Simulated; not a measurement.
# In₂Te₃ seen along its three axes

In₂Te₃ in the orthorhombic space group Imm2, with a = 4.317 Å, b = 12.879 Å and c = 6.067 Å. Cell and atoms were relaxed with LDA.

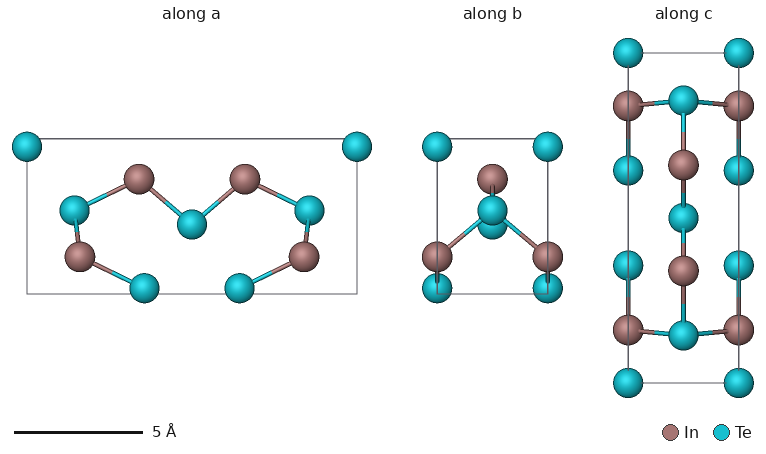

All three outlines are rectangles: b and c (12.88 by 6.07 Å) down a, a and c (4.32 by 6.07 Å) down b and a and b (4.32 by 12.88 Å) down c.

Atoms that lie behind one another merge in such a view: the 17 balls drawn show at 11 places down a, 9 places down b and 17 places down c.

Run time: 62 s on 8 threads of Arm Neoverse V2, shared host (cell relaxation, LDA, In2Te3, 5 atoms, k-mesh 8×8×8, cutoff 420 eV).
